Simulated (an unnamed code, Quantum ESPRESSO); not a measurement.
**AgI (F-43m): zone-centre phonons**

Aim: the zone-centre modes of AgI (F-43m).

Main program and level: Quantum ESPRESSO 7.5; DFT PBE, scalar-relativistic, plane waves, PseudoDojo norm-conserving pseudopotentials.

The database entry behind the starting cell differs from later determinations by our own check (about 0.3 % short), so it need not match the best structure at ambient conditions.

### Step 1. Starting point

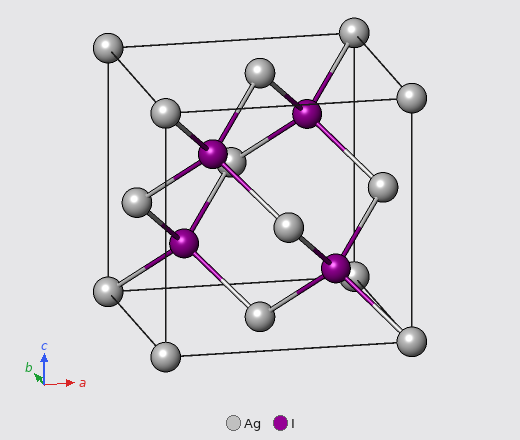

The starting structure, seen slightly off an axis (silver light grey, iodine purple). This picture shows the conventional cell, with its axes. Bonds to atoms that aren't drawn are left out. Some periodic images of atoms are drawn too.

Coordinates:

```cif
data_structure
_symmetry_space_group_name_H-M 'P 1'
_symmetry_Int_Tables_number 1
_cell_length_a 4.5771
_cell_length_b 4.5771
_cell_length_c 4.5771
_cell_angle_alpha 60.000
_cell_angle_beta 60.000
_cell_angle_gamma 60.000
_cell_volume 67.80
loop_
_atom_site_label
_atom_site_type_symbol
_atom_site_fract_x
_atom_site_fract_y
_atom_site_fract_z
_atom_site_occupancy
Ag1 Ag 0.00000 0.00000 0.00000 1
I2 I 0.25000 0.25000 0.25000 1
```

### Step 2. A probe with smearing

Before anything dear is run, a loose run with smearing shows whether this is a metal and how far the cell is from rest.

File probe.in:

```
&CONTROL
  calculation = 'scf'
  prefix      = 'x'
  outdir      = './tmp'
  pseudo_dir  = './pseudo'
  tprnfor     = .true.
  tstress     = .true.
  verbosity   = 'high'
/
&SYSTEM
  ibrav       = 0
  nat         = 2
  ntyp        = 2
  ecutwfc     = 82.0
  occupations = 'smearing'
  smearing    = 'gaussian'
  degauss     = 0.01
/
&ELECTRONS
  conv_thr         = 1.0d-07
  mixing_beta      = 0.7
  electron_maxstep = 100
/
ATOMIC_SPECIES
 Ag    107.8682  Ag.upf
 I     126.9045  I.upf
CELL_PARAMETERS angstrom
    -3.236500000    0.000000000    3.236500000
     0.000000000    3.236500000    3.236500000
    -3.236500000    3.236500000    0.000000000
ATOMIC_POSITIONS crystal
 Ag     0.000000000   0.000000000   0.000000000
 I      0.250000000   0.250000000   0.250000000
K_POINTS automatic
 6 6 6 0 0 0
```

The run is started by

```console
$ OMP_NUM_THREADS=1 mpirun -n 4 pw.x -nk 4 -in probe.in > probe.out
```

The log of the run:

```text
[banners, grids, parts of the stress and lines that vanish by symmetry left out]
Program PWSCF v.7.5
     Message from routine setup:
     using ibrav=0 with symmetry is DISCOURAGED, use correct ibrav instead
[...]
kinetic-energy cutoff     =      82.0000  Ry
     charge density cutoff     =     328.0000  Ry
     scf convergence threshold =      1.0E-07
[...]
Exchange-correlation= PBE
                           (   1   4   3   4   0   0   0)
[...]
24 Sym. Ops. (no inversion) found
[...]
(     0          1          0      )
                  (     0          0          1      )
[...]
(  0.0000000  1.0000000  0.0000000 )
                  ( -0.0000000 -0.0000000  1.0000000 )
[...]
(     1          0         -1      )
                  (     0          0         -1      )
[...]
(  0.0000000  1.0000000  0.0000000 )
[...]
(    -1          0          1      )
                  (    -1          0          0      )
[...]
( -0.0000000 -0.0000000  1.0000000 )
                  (  0.0000000 -1.0000000 -0.0000000 )
[...]
number of k points=    16  Gaussian smearing, width (Ry)=  0.0100
[...]
End of self-consistent calculation
[...]
the Fermi energy is     6.3569 ev
!    total energy              =    -335.95241311 Ry
[...]
convergence has been achieved in   7 iterations
[...]
atom    1 type  1   force =    -0.00000000   -0.00000000    0.00000000
     atom    2 type  2   force =     0.00000000    0.00000000   -0.00000000
[...]
Total force =     0.000000     Total SCF correction =     0.000000
[...]
total   stress  (Ry/bohr**3)                   (kbar)     P=       20.13
[...]
XML data file, charge density, pseudopotentials, collected wavefunctions

   JOB DONE.
```

Elapsed: 6.7 s, on 4 MPI ranks of Arm Neoverse V2, shared host.

This step gave:

* volume per atom: 33.90 Å³
* pressure: 2.013 GPa
* gap on the k-mesh: 1.333 eV

A gap of 1.3 eV opens on this mesh, so the crystal is taken as an insulator; the start stands at 2.0 GPa.

### Step 3. Relaxation

The harmonic expansion starts where the forces on the atoms vanish, and stress shifts the frequencies, so cell and atoms are relaxed with tight thresholds.

File relax.in:

```
&CONTROL
  calculation   = 'vc-relax'
  prefix        = 'x'
  outdir        = './tmp'
  pseudo_dir    = './pseudo'
  tprnfor       = .true.
  tstress       = .true.
  forc_conv_thr = 2.0d-05
  etot_conv_thr = 1.0d-07
  nstep         = 40
/
&SYSTEM
  ibrav       = 0
  nat         = 2
  ntyp        = 2
  ecutwfc     = 82.0
  occupations = 'fixed'
  nbnd        = 15
/
&ELECTRONS
  conv_thr         = 1.0d-11
  mixing_beta      = 0.7
  electron_maxstep = 100
/
&IONS
/
&CELL
  press_conv_thr = 0.1
/
ATOMIC_SPECIES
 Ag    107.8682  Ag.upf
 I     126.9045  I.upf
CELL_PARAMETERS angstrom
    -3.236500000    0.000000000    3.236500000
     0.000000000    3.236500000    3.236500000
    -3.236500000    3.236500000    0.000000000
ATOMIC_POSITIONS crystal
 Ag     0.000000000   0.000000000   0.000000000
 I      0.250000000   0.250000000   0.250000000
K_POINTS automatic
 6 6 6 0 0 0
```

The run is started by

```console
$ OMP_NUM_THREADS=1 mpirun -n 4 pw.x -nk 4 -in relax.in > relax.out
```

The log of the run:

```text
[banners, grids, parts of the stress and lines that vanish by symmetry left out]
[banner, memory and clock lines left out]
Program PWSCF v.7.5

[...]
kinetic-energy cutoff     =      82.0000  Ry
     charge density cutoff     =     328.0000  Ry
     scf convergence threshold =      1.0E-11
[...]
energy convergence thresh.=      1.0E-07
     force convergence thresh. =      2.0E-05
     press convergence thresh. =      1.0E-01
     Exchange-correlation= PBE
                           (   1   4   3   4   0   0   0)
[...]
24 Sym. Ops. (no inversion) found
[...]
number of k points=    16
[...]
End of self-consistent calculation
[...]
highest occupied, lowest unoccupied level (ev):     5.7752    7.1088
!    total energy              =    -335.95241314 Ry
[...]
convergence has been achieved in  10 iterations
[...]
atom    1 type  1   force =     0.00000000    0.00000000    0.00000000
     atom    2 type  2   force =     0.00000000    0.00000000    0.00000000
     Total force =     0.000000     Total SCF correction =     0.000000
[...]
total   stress  (Ry/bohr**3)                   (kbar)     P=       20.61
[...]
number of bfgs steps    =   0
[...]
CELL_PARAMETERS (angstrom)
[...]
ATOMIC_POSITIONS (crystal)
Ag               0.0000000000        0.0000000000        0.0000000000
I                0.2500000000        0.2500000000        0.2500000000
[...]
New effective cutoffs (rho, wfc):  325.68   81.43
[...]
End of self-consistent calculation
[...]
highest occupied, lowest unoccupied level (ev):     5.6307    6.9646
!    total energy              =    -335.95302452 Ry
[...]
convergence has been achieved in   6 iterations
[...]
atom    1 type  1   force =    -0.00000000    0.00000000    0.00000000
     atom    2 type  2   force =     0.00000000   -0.00000000   -0.00000000
     Total force =     0.000000     Total SCF correction =     0.000000
[...]
total   stress  (Ry/bohr**3)                   (kbar)     P=       16.72
[...]
number of bfgs steps    =   1
[...]
WARNING: bfgs curvature condition failed, Theta= 0.979
[...]
CELL_PARAMETERS (angstrom)
[...]
ATOMIC_POSITIONS (crystal)
Ag               0.0000000000        0.0000000000        0.0000000000
I                0.2500000000        0.2500000000        0.2500000000
[...]
New effective cutoffs (rho, wfc):  323.19   80.80
[...]
End of self-consistent calculation
[...]
highest occupied, lowest unoccupied level (ev):     5.4743    6.8086
!    total energy              =    -335.95355771 Ry
[...]
convergence has been achieved in   7 iterations
[...]
atom    1 type  1   force =    -0.00000000   -0.00000000    0.00000000
     atom    2 type  2   force =     0.00000000   -0.00000000    0.00000000
     Total force =     0.000000     Total SCF correction =     0.000000
[...]
total   stress  (Ry/bohr**3)                   (kbar)     P=       12.67
[...]
number of bfgs steps    =   2
[...]
CELL_PARAMETERS (angstrom)
[...]
ATOMIC_POSITIONS (crystal)
[...]
New effective cutoffs (rho, wfc):  319.51   79.89
[...]
End of self-consistent calculation
[...]
highest occupied, lowest unoccupied level (ev):     5.2444    6.5797
[...]
Total force =     0.000000     Total SCF correction =     0.000000
[...]
total   stress  (Ry/bohr**3)                   (kbar)     P=        7.01
[...]
number of bfgs steps    =   3
[...]
CELL_PARAMETERS (angstrom)
[...]
ATOMIC_POSITIONS (crystal)
[...]
New effective cutoffs (rho, wfc):  314.93   78.74
[...]
End of self-consistent calculation
[...]
highest occupied, lowest unoccupied level (ev):     4.9601    6.2972
!    total energy              =    -335.95435726 Ry
[...]
convergence has been achieved in   9 iterations
[...]
atom    1 type  1   force =     0.00000000    0.00000000    0.00000000
     atom    2 type  2   force =    -0.00000000    0.00000000    0.00000000
     Total force =     0.000000     Total SCF correction =     0.000000
[...]
total   stress  (Ry/bohr**3)                   (kbar)     P=        0.47
[...]
number of bfgs steps    =   4
[...]
CELL_PARAMETERS (angstrom)
[...]
ATOMIC_POSITIONS (crystal)
[...]
New effective cutoffs (rho, wfc):  314.60   78.66
[...]
End of self-consistent calculation
[...]
highest occupied, lowest unoccupied level (ev):     4.9399    6.2771
!    total energy              =    -335.95435851 Ry
[...]
convergence has been achieved in   7 iterations
[...]
atom    1 type  1   force =     0.00000000    0.00000000    0.00000000
     atom    2 type  2   force =    -0.00000000   -0.00000000   -0.00000000
     Total force =     0.000000     Total SCF correction =     0.000000
[...]
total   stress  (Ry/bohr**3)                   (kbar)     P=        0.02
[...]
number of bfgs steps    =   5
[...]
small trust_radius: resetting bfgs history
[...]
CELL_PARAMETERS (angstrom)
[...]
ATOMIC_POSITIONS (crystal)
[...]
New effective cutoffs (rho, wfc):  314.60   78.66
[...]
End of self-consistent calculation
[...]
highest occupied, lowest unoccupied level (ev):     4.9398    6.2770
!    total energy              =    -335.95435851 Ry
[...]
convergence has been achieved in   2 iterations
[...]
atom    1 type  1   force =     0.00000000    0.00000000    0.00000000
     atom    2 type  2   force =    -0.00000000   -0.00000000   -0.00000000
     Total force =     0.000000     Total SCF correction =     0.000000
[...]
total   stress  (Ry/bohr**3)                   (kbar)     P=        0.02
[...]
bfgs converged in   7 scf cycles and   6 bfgs steps
[...]
End of BFGS Geometry Optimization
     Final enthalpy           =    -335.9543585086 Ry
     File ./tmp/x.bfgs deleted, as requested
[...]
CELL_PARAMETERS (angstrom)
[...]
ATOMIC_POSITIONS (crystal)
Ag               0.0000000000        0.0000000000       -0.0000000000
I                0.2500000000        0.2500000000        0.2500000000
[...]
Final scf calculation at the relaxed structure.
[...]
kinetic-energy cutoff     =      82.0000  Ry
     charge density cutoff     =     328.0000  Ry
     scf convergence threshold =      1.0E-13
[...]
press convergence thresh. =      1.0E-01
     Exchange-correlation= PBE
                           (   1   4   3   4   0   0   0)
[...]
24 Sym. Ops. (no inversion) found
[...]
number of k points=    16
[...]
c_bands:  1 eigenvalues not converged
[...]
End of self-consistent calculation
[...]
highest occupied, lowest unoccupied level (ev):     4.9398    6.2770
!    total energy              =    -335.95453978 Ry
[...]
convergence has been achieved in  12 iterations
[...]
atom    1 type  1   force =    -0.00000000   -0.00000000    0.00000000
     atom    2 type  2   force =     0.00000000    0.00000000   -0.00000000
     Total force =     0.000000     Total SCF correction =     0.000000
[...]
total   stress  (Ry/bohr**3)                   (kbar)     P=        0.87
[...]
XML data file, charge density, pseudopotentials, collected wavefunctions
```

The job ended after 46 s (4 MPI ranks).

The steps of the relaxation:

```csv
step,energy less that of the first step (eV),largest force (eV/Å),pressure (GPa),volume (Å³)
1,0.0000,0.0000,2.06,67.80
2,-0.0083,0.0000,1.67,68.52
3,-0.0156,0.0000,1.27,69.31
4,-0.0229,0.0000,0.70,70.51
5,-0.0265,0.0000,0.05,72.06
6,-0.0265,0.0000,0.00,72.17
7,-0.0265,0.0000,0.00,72.17
8,-0.0289,0.0000,0.09,72.17
```

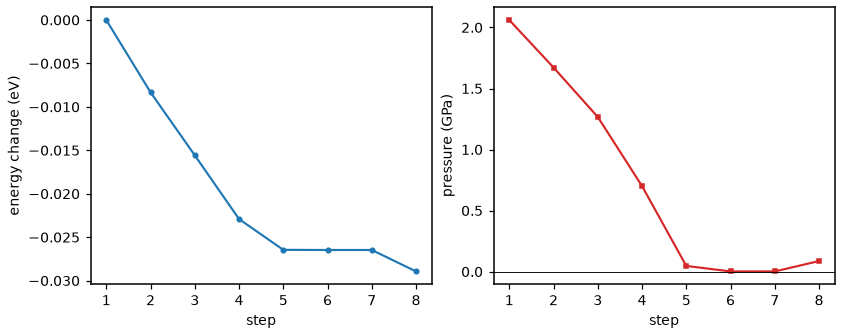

Energy and pressure along the relaxation.

```csv
"conventional cell, symmetrised",before,after,change
a (Å),6.473,6.609,+2.1 %
b (Å),6.473,6.609,+2.1 %
c (Å),6.473,6.609,+2.1 %
volume (Å³/atom),33.90,36.08,+6.4 %
```

Final coordinates:

```
Ag I
1.0
    -3.30451    0.00000    3.30451
     0.00000    3.30451    3.30451
    -3.30451    3.30451    0.00000
Ag I
1 1
Direct
  0.00000 0.00000 0.00000
  0.25000 0.25000 0.25000
```

The last row of the table of steps is pw.x's closing run on a basis chosen anew for the final cell, so its energy can jump.

This step gave:

| Property | Result |
| --- | --- |
| volume per atom | 36.08 Å³ |
| pressure | 0.08700 GPa |
| gap on the k-mesh | 1.337 eV |

The volume changes by +6.4 % from the cell with which this run began.

### Step 4. Ground state

The response is built on this ground state, so it is converged far tighter than an energy would need. With a gap, occupations are fixed, which also allows the response to an electric field.

File scf.in:

```
&CONTROL
  calculation = 'scf'
  prefix      = 'x'
  outdir      = './tmp'
  pseudo_dir  = './pseudo'
  tprnfor     = .true.
  tstress     = .true.
/
&SYSTEM
  ibrav       = 0
  nat         = 2
  ntyp        = 2
  ecutwfc     = 82.0
  occupations = 'fixed'
  nbnd        = 15
/
&ELECTRONS
  conv_thr         = 1.0d-12
  mixing_beta      = 0.7
  electron_maxstep = 100
/
ATOMIC_SPECIES
 Ag    107.8682  Ag.upf
 I     126.9045  I.upf
CELL_PARAMETERS angstrom
    -3.304510593    0.000000000    3.304510593
     0.000000000    3.304510593    3.304510593
    -3.304510593    3.304510593    0.000000000
ATOMIC_POSITIONS crystal
 Ag     0.000000000   0.000000000   0.000000000
 I      0.250000000   0.250000000   0.250000000
K_POINTS automatic
 6 6 6 0 0 0
```

The run is started by

```console
$ OMP_NUM_THREADS=1 mpirun -n 4 pw.x -nk 4 -in scf.in > scf.out
```

The log of the run:

```text
[banners, grids, parts of the stress and lines that vanish by symmetry left out]
[banner, memory and clock lines left out]
Program PWSCF v.7.5

[...]
kinetic-energy cutoff     =      82.0000  Ry
     charge density cutoff     =     328.0000  Ry
     scf convergence threshold =      1.0E-12
[...]
Exchange-correlation= PBE
                           (   1   4   3   4   0   0   0)
[...]
24 Sym. Ops. (no inversion) found
[...]
number of k points=    16
[...]
End of self-consistent calculation
[...]
highest occupied, lowest unoccupied level (ev):     4.9398    6.2770
!    total energy              =    -335.95453978 Ry
[...]
convergence has been achieved in  10 iterations
[...]
atom    1 type  1   force =     0.00000000   -0.00000000    0.00000000
     atom    2 type  2   force =    -0.00000000    0.00000000   -0.00000000
     Total force =     0.000000     Total SCF correction =     0.000000
[...]
total   stress  (Ry/bohr**3)                   (kbar)     P=        0.87
[...]
XML data file, charge density, pseudopotentials, collected wavefunctions
```

Elapsed: 10 s, on 4 MPI ranks; 41 s of CPU time.

The cell stands at 0.087 GPa, close enough for phonons.

(Part 1 of 3 ends here.)

[Host names and launcher messages were left out of these logs when they were recorded.]

[Logs are printed without paths, hosts, clocks, repeated set-up lines and the standing remarks that a program may print on its own settings, such as how far it seeks lower states.]

[Hosts, paths, dates, database ids (printed as entryN), source tags and the programs' standing remarks are cut or masked in the printed files.]
